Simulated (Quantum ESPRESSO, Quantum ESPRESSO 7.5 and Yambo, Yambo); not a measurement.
## MoS2 (2H monolayer): G0W0 with and without spin-orbit coupling

Is the spin-orbit change of the gap of MoS2 (2H monolayer) the same in DFT and in GW?

Main program and level: Quantum ESPRESSO 7.5 and Yambo 5.3.0; PBE and many-body steps on it, plane waves.

**The experiments to reproduce.**

- Gap 2.75 eV: quasiparticle (electronic) gap from STS, without graphene; scanning tunnelling spectroscopy; 77 K; monolayer (“Slow cooling and efficient extraction of C-exciton hot carriers in MoS2 monolayer”, 2017, pmc:5227064).

- Gap 2.35 eV: quasiparticle gap from STS; scanning tunneling spectroscopy; monolayer (exfoliated monolayer on few-layer hBN, back gate 50 V) on hBN (“Impact of intrinsic and extrinsic imperfections on the electronic and optical properties of MoS2”, 2019, arxiv:1905.01242).

- Gap 1.9 eV: direct optical gap from PL peak position; photoluminescence; monolayer (exfoliated monolayer transferred partly onto multilayer SnSe2) (“Strong near band-edge excited second-harmonic generation from multilayer 2H Tin diselenide”, 2021, pmc:8298440).

- Gap 1.88 eV: direct optical gap from band-edge PL peak; photoluminescence; monolayer (exfoliated monolayer on Pt/Cr/SiO2/Si) (“Mechanically Modulated Tunneling Resistance in Monolayer MoS2”, 2013, arxiv:1311.3608).

- Gap 2.44 eV: quasiparticle gap onset from absorbance critical point analysis; optical absorbance, critical point analysis; 300 K; monolayer (exfoliated monolayer on SiO2/Si) on SiO2 (“Impact of intrinsic and extrinsic imperfections on the electronic and optical properties of MoS2”, 2019, arxiv:1905.01242).

This is a selection; 32 further reports are not listed.

### 1. Set-up

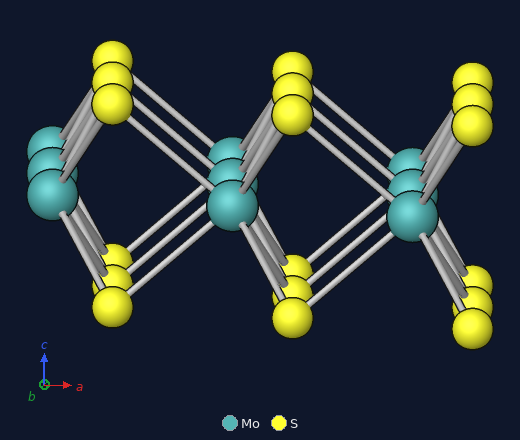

Start, viewed nearly edge on; molybdenum teal, sulfur yellow. 3×3×1 cells are drawn.

The cell holds 3 atoms: 1 Mo and 2 S. Cell: a = 3.185 Å, b = 3.185 Å, c = 16.000 Å, α = 90.0°, β = 90.0°, γ = 120.0°. Vacuum lies along c.

The structure was relaxed with PBE. The runs that relaxed it are not among those shown.

### 2. Empty states on the mesh, 6×6×1 mesh, 89 bands

This step: Quantum ESPRESSO 7.5; DFT, PBE, plane waves, norm-conserving pseudopotentials.

The sums over transitions need many empty states on a uniform mesh; this step solves for them.

pw.in

```
&control
  calculation = 'nscf'
  prefix = 'x'
  outdir = 'o'
  pseudo_dir = 'pseudo'
/
&system
  ibrav = 0
  nat = 3
  ntyp = 2
  ecutwfc = 72.0
  nbnd = 89
  force_symmorphic = .true.
/
&electrons
  conv_thr = 1e-9
  electron_maxstep = 80
  diago_full_acc = .true.
  diago_thr_init = 5e-6
/
ATOMIC_SPECIES
  Mo 95.95 Mo.upf
  S 32.06 S.upf
CELL_PARAMETERS angstrom
  3.1851812601 -0.0000000000 0.0000000000
  -1.5925906300 2.7584478869 0.0000000000
  0.0000000000 0.0000000000 16.0000000000
ATOMIC_POSITIONS crystal
  Mo 0.3333333333 0.6666666667 0.5000000000
  S 0.6666666667 0.3333333333 0.5976880399
  S 0.6666666667 0.3333333333 0.4023119601
K_POINTS automatic
  6 6 1 0 0 0
```

Command:

```sh
OMP_NUM_THREADS=1 mpirun -n 4 pw.x -nk 4 -in pw.in > pw.out
```

Output:

```text
Program PWSCF v.7.5 starts

     This program is part of the open-source Quantum ESPRESSO suite
     for quantum simulation of materials; please cite
         "P. Giannozzi et al., J. Phys.:Condens. Matter 21 395502 (2009);
         "P. Giannozzi et al., J. Phys.:Condens. Matter 29 465901 (2017);
         "P. Giannozzi et al., J. Chem. Phys. 152 154105 (2020);
     in publications or presentations arising from this work. More details at

     Atomic positions and unit cell read from directory:
     o/x.save/

     Message from routine setup:
[...]
35.3790

          k = 0.0000 0.3849 0.0000 (  9806 PWs)   bands (ev):

[...]
32.1941  33.4460  33.6152  34.0433  34.1955  34.2872  34.7036  34.8628
    35.2330  35.4654  36.0753  36.2902  36.3756  36.4489  37.3139  37.3980
    38.0085

          k = 0.0000-0.5774 0.0000 (  9802 PWs)   bands (ev):

     [... further k-points ...]

     highest occupied, lowest unoccupied level (ev):     0.2653    1.9227

     XML data file, pseudopotentials, collected wavefunctions

=------------------------------------------------------------------------------=
   JOB DONE.
=------------------------------------------------------------------------------=
```

Wall time 20 s (4 MPI ranks of Arm Neoverse V1, shared host); peak memory 0.58 GiB; 79 s of CPU time.

Numbers from this step:

```yaml
gap: 1.657 eV
k_of_the_valence_top: 0, 0, 0
k_of_the_conduction_bottom: 0.3333, 0.3333, 0
least_direct_gap: 1.676 eV
k_points_computed: 7
lowest_point_of_the_top_converged_band_above_the_valence_top: 34.78 eV
```

On this mesh the gap is 1.657 eV.

The density comes from a self-consistent run that is not shown.

### 3. Conversion and set-up

This step: Yambo 5.3.0; conversion and set-up on PBE, plane waves, norm-conserving pseudopotentials.

The states are converted to the many-body program's format and the q mesh is built.

Command:

```sh
(cd o/x.save; p2y > p2y.log; mv SAVE ../..); yambo > setup.log
```

Output:

```text
 Yambo, version 5.3.0

 [02] CORE Variables Setup
 =========================

  [02.01] Unit cells
  ==================

  Cell kind             :  HCP
  Atoms in the cell     :  Mo  S
  number of Mo atoms    :  1
  number of S  atoms    :  2

  List of atomic masses
  Mass of Mo    :  95.95000
  Mass of S     :  32.06000

  List of atomic coordinates    : [cc]
  Mo1       : -0.23797E-09   3.4751       15.118      order 1
  S1       :   3.00956   1.73757  18.07147  order 2
  S2       :   3.00956   1.73757  12.16415  order 3

[...]
BZ  Q-points                                      :   36

 K/Q-points units:
 rlu = crystal or reduced units; cc = cartesian coordinates; iku = interal k-units

 Q [1]          [rlu]:  0.000000  0.000000  0.000000
 Q [2]          [rlu]:  0.21255E-16  0.16667       0.0000
 Q [3]          [rlu]:  0.42510E-16  0.33333       0.0000
 Q [4]          [rlu]: -0.63764E-16 -0.50000       0.0000
 Q [5]          [rlu]:  0.166667  0.166667  0.000000
 Q [6]          [rlu]:  0.166667  0.333333  0.000000
 Q [7]          [rlu]:  0.333333  0.333333  0.000000

  [03.01] X indexes
  =================

   [03.01.01] Sigma indexes
   ========================

 [06] Game Over & Game summary
```

### 4. Scalar-relativistic

G0W0 replaces the xc potential by the self-energy, built once from these orbitals. Only a window of levels is corrected, while the sums run over the empty bands that the input names.

This step: G0W0 on PBE, plane waves, norm-conserving pseudopotentials.

gw1.in

```
HF_and_locXC
gw0
dyson
ppa
em1d
rim_cut
rim_w
RandQpts= 3000000
RandGvec= 100 RL
CUTGeo= "slab z"
RandGvecW= 9 RL
EXXRLvcs= 72 Ry
VXCRLvcs= 288 Ry
Chimod= "HARTREE"
% BndsRnXp
 1 | 89 |
%
NGsBlkXp= 9.5 Ry
% LongDrXp
 1 | 1 | 0 |
%
% GbndRnge
 1 | 89 |
%
DysSolver= "n"
ExtendOut
PPAPntXp= 27.21138 eV
% QPkrange
 1 | 1 | 12 | 15 |
 7 | 7 | 12 | 15 |
%
```

Command:

```sh
OMP_NUM_THREADS=1 mpirun -n 4 yambo -F gw1.in -J gw1 -C gw1 > gw1.log
```

Output:

```text
 Yambo, version 5.3.0

 [02] CORE Variables Setup
 =========================

  [... cell, symmetries and grids as in the set-up ...]

  [02.05] Energies & Occupations
  ==============================

  [X] === General ===
  [X] Electronic Temperature                        :  0.000000  0.000000 [eV K]
  [X] Bosonic    Temperature                        :  0.000000  0.000000 [eV K]
  [X] Finite Temperature mode                       : no
  [X] El. density                                   :  0.18495E+24 [cm-3]
  [X] Fermi Level                                   :  0.265295 [eV]

  [X] === Gaps and Widths ===
  [X] Conduction Band Min                           :  1.657368 [eV]
  [X] Valence Band Max                              :  0.000000 [eV]
  [X] Filled Bands                                  :  13
  [X] Empty Bands                                   :   14   89
  [X] Direct Gap                                    :  1.675666 [eV]
  [X] Direct Gap localized at k                     :   7
  [X] Indirect Gap                                  :  1.657368 [eV]
  [X] Indirect Gap between kpts                     :   1   7
  [X] Last valence band width                       :  0.962486 [eV]
  [X] 1st conduction band width                     :  1.095029 [eV]

 [03] Transferred momenta grid and indexing
 ==========================================

 IBZ Q-points                                      :   7
 BZ  Q-points                                      :   36

 K/Q-points units:
 rlu = crystal or reduced units; cc = cartesian coordinates; iku = interal k-units

 Q [1]          [rlu]:  0.000000  0.000000  0.000000
 Q [2]          [rlu]:  0.21255E-16  0.16667       0.0000
 Q [3]          [rlu]:  0.42510E-16  0.33333       0.0000
 Q [4]          [rlu]: -0.63764E-16 -0.50000       0.0000
 Q [5]          [rlu]:  0.166667  0.166667  0.000000
 Q [6]          [rlu]:  0.166667  0.333333  0.000000
 Q [7]          [rlu]:  0.333333  0.333333  0.000000

 [04] Coloumb potential Random Integration (RIM)
 ===============================================

 Performing RIM of v_slab

  [04.01] RIM initialization
  ==========================

  * Diagonal components only detected *

  8 x (sBL volume)        :  0.058105 [a.u.]
  sBZ random points       :  3000000
  Points outside the sBZ  :  24000829
  RL volume               :  0.261471 [a.u.]
  Integrated volume       :  0.261462 [a.u.]

  [04.02] RIM integrals
  =====================

  Gamma point sphere radius             :  0.047170 [a.u.]
  Points outside the sphere             :  2398884
  [Int_sBZ(q=0) 1/q^2]*(Vol_sBZ)^(-1/3) =:  7.613554
                                 should be <:  7.795600

  Summary of Coulomb integrals for non-metallic bands |Q|[au] RIM/Bare

  Q [1] 0.100000E-4 0.976648 * Q [2] 0.200893 1.066529
  Q [5] 0.347957 1.040626 * Q [3] 0.401786 1.032674
  Q [6] 0.531513 1.019833 * Q [4] 0.602679 1.015592
  Q [7] 0.695914 1.011635
  Non-periodic chartesian directions : none
  Optical renormalization            :  30.23562 [au]
  Polarizability dimension           : length

 [05] Coloumb potential CutOffslab
 =================================

 Cut directionsZ
 Slab Cutoff:Z
 Symmetry test passed : yes

 [06] Dipoles
 ============

  [06.01] Setup: observables and procedures
  =========================================

  [WARNING] [x,Vnl] slows the Dipoles computation. To neglect it rename the ns.kb_pp file

 [07] Dynamic Dielectric Matrix (PPA)
 ====================================

 [WR./gw1//ndb.pp]---------------------------------------------------------------
  Brillouin Zone Q/K grids (IBZ/BZ)                :    7   36    7   36
  RL vectors                                       :  12105 [WF]
  Coulomb cutoff potential                         : slab z
  Electronic Temperature                           :  0.000000 [K]
  Bosonic    Temperature                           :  0.000000 [K]
  PPA    diel. fun.  energies                      : Perdew, Burke & Ernzerhof(X)+Perdew, Burke & Ernzerhof(C)
[...]
E_xc :  -24.84286 [Ry]

  Local XC kind (lXC) : Perdew, Burke & Ernzerhof(X)+Perdew, Burke & Ernzerhof(C)
  Non-Local XC kind (nlXC) : Hartree-Fock

  Corrections @ K [1] :  [eV]
 <12|nlXC|12> = -17.83049  0.38304E-17 <12|lXC|12> = -16.07673  0.11061E-31
 <13|nlXC|13> = -16.33798  0.20587E-16 <13|lXC|13> = -15.34935 -0.75527E-15
 <14|nlXC|14> = -11.15462 -0.19488E-17 <14|lXC|14> = -15.61705  0.75527E-15
 <15|nlXC|15> = -11.15461 -0.27365E-17 <15|lXC|15> = -15.61705  0.37763E-15

  Corrections @ K [7] :  [eV]
 <12|nlXC|12> = -17.62197  0.36190E-17 <12|lXC|12> = -14.49070  0.21925E-31
 <13|nlXC|13> = -16.85913  0.13301E-16 <13|lXC|13> = -16.36297  0.28323E-15
 <14|nlXC|14> = -13.44913  0.85344E-17 <14|lXC|14> = -17.57915  0.47204E-15
 <15|nlXC|15> = -10.37566  0.16393E-17 <15|lXC|15> = -15.33098 -0.94408E-16

  [08.01] Hartree-Fock occupations report
  =======================================

  [Hartree-Fock] === General ===
  [Hartree-Fock] Electronic Temperature             :  0.000000  0.000000 [eV K]
  [Hartree-Fock] Bosonic    Temperature             :  0.000000  0.000000 [eV K]
  [Hartree-Fock] Finite Temperature mode            : no
  [Hartree-Fock] El. density                        :  0.18495E+24 [cm-3]
  [Hartree-Fock] Fermi Level                        :  0.265295 [eV]

  [Hartree-Fock] === Gaps and Widths ===
  [Hartree-Fock] Conduction Band Min                :  1.934143 [eV]
  [Hartree-Fock] Valence Band Max                   : -0.286819 [eV]
  [Hartree-Fock] Filled Bands                       :  13
  [Hartree-Fock] Empty Bands                        :   14   89
  [Hartree-Fock] Direct Gap                         :  2.581986 [eV]
  [Hartree-Fock] Direct Gap localized at k          :  2
  [Hartree-Fock] Indirect Gap                       :  2.220963 [eV]
  [Hartree-Fock] Indirect Gap between kpts          :   2   5
  [Hartree-Fock] Last valence band width            :  0.701810 [eV]
  [Hartree-Fock] 1st conduction band width          :  5.280692 [eV]

 [09] Dyson equation: Newton solver
 ==================================

  [09.01] RIM-W interpolation
  ===========================

  [WARNING] RIM-W works only for 2D semiconductors with slab cutoff
  Found compatible q grid: 2D
  q_min[ 1 ]:  0.16667      0.49467E-11   0.0000     [rlu]
   0.166667  0.083333  0.000000 [iku]
  q_min[ 2 ]:  0.21255E-16  0.16667       0.0000     [rlu]
   0.21255E-16  0.16667       0.0000     [iku]
  G-vectors :   9
  G-vectors loaded:   65
  Number of interpolated frequencies:  2

  Evaluating coefficients q = 0
  Evaluating coefficients q = 0

  [09.02] RIM-W integrals
  =======================

  8 x (sBL volume)        :  0.058105 [a.u.]
  sBZ random points       :  3000000
  Points outside the sBZ  :  24000829
  RL volume               :  0.261471 [a.u.]
  Integrated volume       :  0.261462 [a.u.]

  [09.03] RIM integrals
  =====================

  Comparison between head Wc = W - v averages: < Wc > [au] RIM-W/RIM

   < -Wc [Q = 1] > 0.420788E-1 0.604165E-4 * < -Wc [Q = 2] > 0.005294 0.005078
   < -Wc [Q = 3] > 0.914153E-3 0.895638E-3 * < -Wc [Q = 4] > 0.307879E-3 0.304577E-3
   < -Wc [Q = 5] > 0.001334 0.001300 * < -Wc [Q = 6] > 0.435387E-3 0.430332E-3
   < -Wc [Q = 7] > 0.207551E-3 0.206136E-3

  Comparison between head Wc = W - v averages: < Wc > [au] RIM-W/RIM

   < -Wc [G = 1,G`=0] > 0.420788E-1 0.604165E-4 * < -Wc [G = 2,G`=0] >-0.002931 0.000000
   < -Wc [G = 3,G`=0] >-0.002931 0.000000 * < -Wc [G = 4,G`=0] > 0.518622E-4  0.00000
   < -Wc [G = 5,G`=0] > 0.518622E-4  0.00000 * < -Wc [G = 6,G`=0] > 0.166584E-3  0.00000
   < -Wc [G = 7,G`=0] > 0.166584E-3  0.00000 * < -Wc [G = 8,G`=0] >-0.394941E-4  0.00000
   < -Wc [G = 9,G`=0] >-0.394941E-4  0.00000

 [10] G0W0 (W PPA)
 =================

 [  GW  ] Bands range     :    1   89
 [GW/PPA] G damping       :  0.100000 [eV]

 QP @ state[ 1 ] K range:  1  1
 QP @ state[ 1 ] b range:  12  15
 QP @ state[ 2 ] K range:   7   7
 QP @ state[ 2 ] b range:  12  15

  Sc/G bands                                       :    1   89
  Sc/G damping                                     :  0.100000 ev
  Sc bands terminator                              : no
  Sx RL components                                 :   9759

  QP @ state[ 1 ] K range                          :  1  1
  QP @ state[ 1 ] b range                          :  12  15
  QP @ state[ 2 ] K range                          :   7   7
  QP @ state[ 2 ] b range                          :  12  15
  GF energies kind                                 : Perdew, Burke & Ernzerhof(X)+Perdew, Burke & Ernzerhof(C)
  GF WF`s kind                                     : Perdew, Burke & Ernzerhof(X)+Perdew, Burke & Ernzerhof(C)
  Xs energies kind                                 : Perdew, Burke & Ernzerhof(X)+Perdew, Burke & Ernzerhof(C)
  Xs WF`s kind                                     : Perdew, Burke & Ernzerhof(X)+Perdew, Burke & Ernzerhof(C)

 [14] Game Over & Game summary
```

This step gave:

```yaml
g0w0_gap_on_the_points_computed: 2.605 eV
starting_gap_on_the_mesh: 1.657 eV
k_of_the_valence_top: 0.3333, 0.3333, 0
k_of_the_conduction_bottom: 0.3333, 0.3333, 0
least_direct_g0w0_gap_on_the_computed_points: 2.605 eV
z_at_the_valence_top: 0.7384
z_at_the_conduction_bottom: 0.7336
```

The gap on the mesh goes from 1.66 eV to 2.61 eV, a correction of +0.95 eV.

### 5. Empty states on the mesh, 6×6×1 mesh, 178 bands

This step: Quantum ESPRESSO 7.5; DFT, PBE with spin-orbit coupling, plane waves, norm-conserving pseudopotentials.

pw.in: that of step 2 with these lines changed.

```diff
@@ -11,4 +11,6 @@
   ecutwfc = 72.0
-  nbnd = 89
+  nbnd = 178
   force_symmorphic = .true.
+  noncolin = .true.
+  lspinorb = .true.
 /
```

Command:

```sh
OMP_NUM_THREADS=1 mpirun -n 4 pw.x -nk 4 -in pw.in > pw.out
```

Output:

```text
[banner, memory and clock lines left out]
Program PWSCF v.7.5 starts

     Atomic positions and unit cell read from directory:
     o/x.save/

     Message from routine setup:
     using ibrav=0 with symmetry is DISCOURAGED, use correct ibrav instead

     G-vector sticks info

     bravais-lattice index     =            0
     lattice parameter (alat)  =       6.0191  a.u.
     unit-cell volume          =     948.6708 (a.u.)^3
     number of atoms/cell      =            3
     number of atomic types    =            2
     number of electrons       =        26.00
[...]
k = 0.0000 0.1925 0.0000 (  9742 PWs)   bands (ev):

[...]
[... 11 further rows ...]
[...]
35.3800  35.3800

          k = 0.0000 0.3849 0.0000 (  9806 PWs)   bands (ev):

[...]
17.7065  17.7065  18.2094  18.2094  18.4618  18.4618  20.0796  20.0796
     [... 11 further rows ...]
    36.3769  36.3769  36.4502  36.4502  37.3146  37.3146  37.3977  37.3977
    38.0085  38.0086

          k = 0.0000-0.5774 0.0000 (  9802 PWs)   bands (ev):

     [... further k-points ...]

     highest occupied, lowest unoccupied level (ev):     0.3243    1.9221

     XML data file, pseudopotentials, collected wavefunctions
```

Run time: 2.1 min. Hardware: 4 MPI ranks; peak memory 1.5 GiB; 8.5 min of CPU time.

This step gave:

- gap: 1.598 eV
- k of the valence top: 0.3333, 0.3333, 0
- k of the conduction bottom: 0.3333, 0.3333, 0
- least direct gap: 1.598 eV
- k points computed: 7
- lowest point of the top converged band, above the valence top: 34.72 eV

On this mesh the gap is 1.598 eV.

The density comes from a self-consistent run that is not shown, made with spin-orbit coupling and fully relativistic files.

### 6. Conversion and set-up

This step: Yambo 5.3.0; conversion and set-up on PBE with spin-orbit coupling, plane waves, norm-conserving pseudopotentials.

Command:

```sh
(cd o/x.save; p2y > p2y.log; mv SAVE ../..); yambo > setup.log
```

Output:

```text
 Yambo, version 5.3.0

 [02] CORE Variables Setup
 =========================

  [02.01] Unit cells
  ==================

  Cell kind             :  HCP
  Atoms in the cell     :  Mo  S
  number of Mo atoms    :  1
  number of S  atoms    :  2

  List of atomic masses
  Mass of Mo    :  95.95000
  Mass of S     :  32.06000

  List of atomic coordinates    : [cc]
  Mo1       : -0.23797E-09   3.4751       15.118      order 1
  S1       :   3.00956   1.73757  18.07147  order 2
  S2       :   3.00956   1.73757  12.16415  order 3

[...]
BZ  Q-points                                      :   36

 K/Q-points units:
 rlu = crystal or reduced units; cc = cartesian coordinates; iku = interal k-units

 Q [1]          [rlu]:  0.000000  0.000000  0.000000
 Q [2]          [rlu]:  0.21255E-16  0.16667       0.0000
 Q [3]          [rlu]:  0.42510E-16  0.33333       0.0000
 Q [4]          [rlu]: -0.63764E-16 -0.50000       0.0000
 Q [5]          [rlu]:  0.166667  0.166667  0.000000
 Q [6]          [rlu]:  0.166667  0.333333  0.000000
 Q [7]          [rlu]:  0.333333  0.333333  0.000000

  [03.01] X indexes
  =================

   [03.01.01] Sigma indexes
   ========================

 [06] Game Over & Game summary
```

[end of part 1 of 2]

[Paths, hosts, dates, memory and timing lines, banners, echoed tables and standing remarks are left out of the program output.]

[Logs are printed without paths, hosts, clocks, repeated set-up lines and the standing remarks that a program may print on its own settings, such as how far it seeks lower states.]

[Runs of the session that timed out or met a known fault of the program may be left out.]

[Hosts, paths, dates, database ids (printed as entryN), source tags and the programs' standing remarks are cut or masked in the printed files.]
